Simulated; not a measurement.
Below: the site moment of NaVBr3, space group Pm-3m.

Level of theory: LDA with U = 2.56 eV on V d; plane-wave spin-polarised DFT, collinear, default PAW files, self-consistent single point. Settings: cutoff 420 eV, 3×6×6 k-mesh, Fermi-Dirac occupations, smearing width 0.05 eV, search for lower states off, initial order antiferro q=(1/2,1/2,1/2) +-, supercell matrix ([2, 0, 0], [1, 1, 0], [1, 0, 1]), start orbitals matrices of the lowest run so far, starting moments 0 0 2 -2 0 0 0 0 0 0 μB. Functional: LDA with U = 2.56 eV on V d. The state is antiferromagnetic and need not be the lowest. The program's own search for lower states was off in the run that this rests on. The compound is invented; its stability against other structures was not tested.

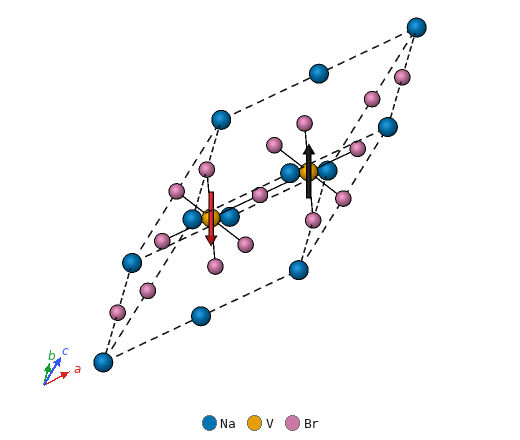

Site moment as arrows, the longest 2.51 μB. Up and down stand for the sign. Arrows give size and sign along the axis of quantisation, drawn up and down the page. The two directions have two colours. Some periodic images of atoms are drawn too.

Question: Describe the result.

Of the site moment by atom, the largest in size is 2.51 μB, on V3. Opposed moments of equal size cancel, so the cell has no net moment. Symmetry leaves 3 kinds of site among the 10 atoms, and equivalent atoms carry values of equal size.

Site moment by atom:

```
atom  site moment (μB)
 Na1              0.00
 Na2              0.00
  V3              2.51
  V4             -2.51
 Br5              0.00
 Br6              0.00
 Br7              0.00
 Br8              0.00
 Br9              0.00
Br10              0.00
```

Cost of the run (SCF, LDA+U, spin-polarised, NaVBr3, 10 atoms, k-mesh 3×6×6, cutoff 420 eV): 9.1 s of wall time on 2 threads of Arm Neoverse V1, shared host.

[Logs and program files are shortened in this print: banners, set-up blocks, solver, clock and traceback lines can be left out without a mark of their own.]

[Logs are printed without paths, hosts, clocks, repeated set-up lines and the standing remarks that a program may print on its own settings, such as how far it seeks lower states.]

[Hosts, paths, dates, database ids (printed as entryN), source tags and the programs' standing remarks are cut or masked in the printed files.]

[Where a cell is said to come from a database of computed structures, the database is the Materials Project.]
